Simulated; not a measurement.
# GeS stack of four layers: density of states by element and shell

GeS stack of four layers, with a = 3.862 Å and b = 3.868 Å in the plane. An LDA calculation by the program (a plane-wave cutoff of 420 eV and 8 × 8 × 1 k-points). The curves are smoothed (Gaussian, σ = 0.17 eV). Zero is the top of the valence band.

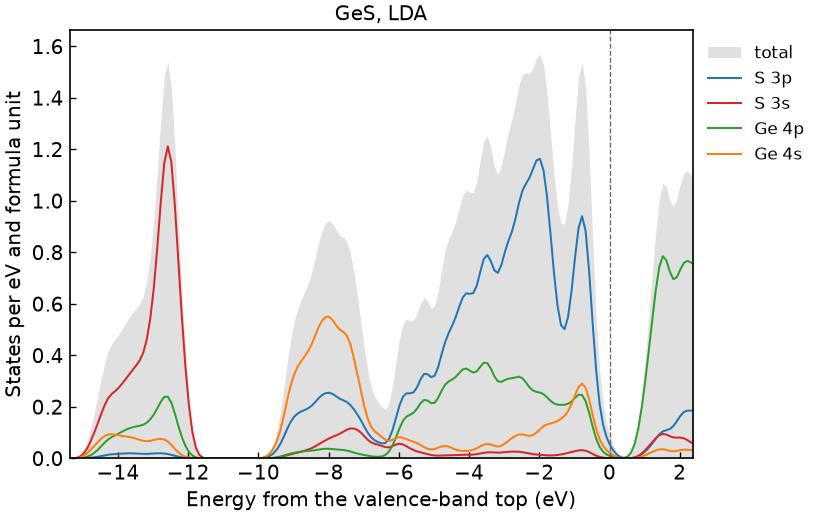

The uppermost 1 eV of the filled states is mainly S 3p (61 %) with Ge 4s (19 %) and Ge 4p (15 %). A gap of 0.9 eV follows; the lowest empty states (up to 1.5 eV above the edge) are mainly Ge 4p (72 %) with S 3p (12 %). The highest peak of filled states in the plot, at about −2.0 eV, is mostly S 3p (74 %) with Ge 4p (16 %). Two groups of filled states stand apart in the plot, 2.5 eV from each other: 8 electrons per formula unit between −9.5 and 0.0 eV (S 3p leads) and 2 electrons per formula unit between −14.8 and −12.0 eV (S 3s leads).

LDA as a rule gives too small a gap.

The run (SCF, states at listed k-points and DOS, LDA, GeS, 16 atoms, k-mesh 8×8×1, cutoff 420 eV) took 26 s on 8 threads of Arm Neoverse V2, shared host.
